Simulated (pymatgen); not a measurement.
# Powder pattern of NaFeF₃

NaFeF₃, orthorhombic, space group Cmcm (No. 63), with a = 3.138 Å, b = 10.209 Å and c = 7.459 Å. The X-ray powder pattern was calculated from the crystal structure from 0° to 80° for Co Kα radiation (1.7903 Å) (kinematic theory, neutral, spherical atoms, the atoms at rest). Lines under 0.5 % of the strongest are left out.

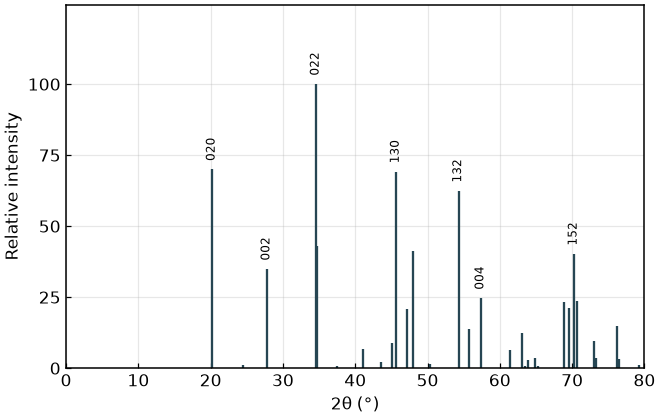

The strongest line is (022) at 2θ = 34.59°, which by Bragg's law belongs to a spacing of 3.011 Å. The next strongest, (020) at 20.20°, reaches 70 % of it. h + k is even for every line, because the cell is C-centred. The first line, (020) at 20.20°, comes from the widest-spaced planes that reflect noticeably, 5.104 Å apart.

Run time: 1.3 s on 1 thread of Arm Neoverse V2, shared host (pymatgen, X-ray powder pattern, NaFeF3).
